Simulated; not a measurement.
# Neighbours in NaF, shell by shell

NaF in the cubic space group Fm3̄m, with a = 4.594 Å. This is the relaxed structure, by r²SCAN.

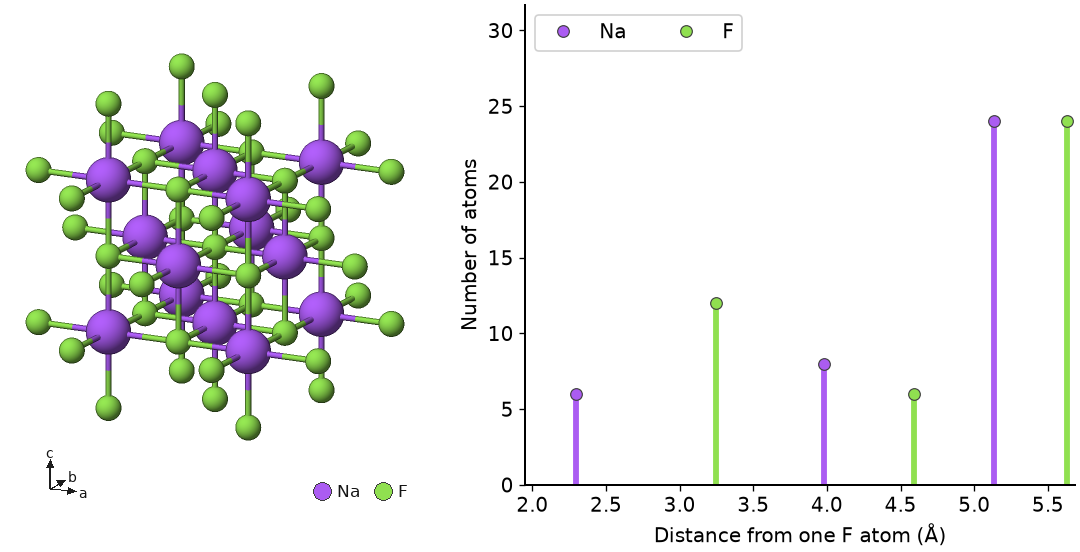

Counting outward from one F, the atoms come in shells: 6 Na at 2.30 Å, 12 F at 3.25 Å, 8 Na at 3.98 Å and 6 F at 4.59 Å. These are the distances at which a pair distribution function of the crystal peaks. The nearest other F atoms lie 3.25 Å away, 1.41 times as far as the first shell.

| distance (Å) | element | atoms |
| --- | --- | --- |
| 2.297 | Na | 6 |
| 3.249 | F | 12 |
| 3.979 | Na | 8 |
| 4.594 | F | 6 |
| 5.136 | Na | 24 |
| 5.627 | F | 24 |

Run time: 2.6 s on 4 threads of Arm Neoverse V1, shared host (cell relaxation, r2SCAN, NaF, 2 atoms, k-mesh 10×10×10, cutoff 500 eV).
